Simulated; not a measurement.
# Magnetic order in a calculation of Li₂CuO₂

Li₂CuO₂ in the monoclinic space group C2/m. Collinear spins, PBEsol+U. Red arrows stand for moments up, blue ones for moments down; the arrows' direction in space is only a way to draw them. Other atoms are drawn small. Thin lines mark a cell that repeats in the calculation.

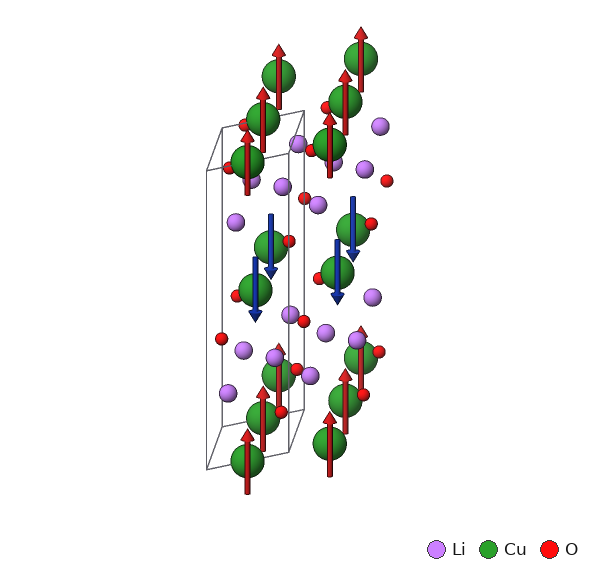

The Cu atoms carry 0.58 μB each, as the program attributes them to the atoms. Weaker moments, up to 0.18 μB on O, have no arrow. Counted once each, as many moments point up as down, so the order is antiferromagnetic; the picture shows some atoms more than once. Seen from any one Cu atom, both Cu at 2.87 Å are parallel; all four Cu at 3.55 Å are parallel; both Cu at 5.29 Å are antiparallel. Whether this order is the lowest in energy takes runs of other orders to tell.

The run (SCF, PBEsol+U, spin-polarised, Li2CuO2, 10 atoms, k-mesh 12×12×3, cutoff 420 eV) took 13 s on 4 threads of Arm Neoverse V1, shared host.
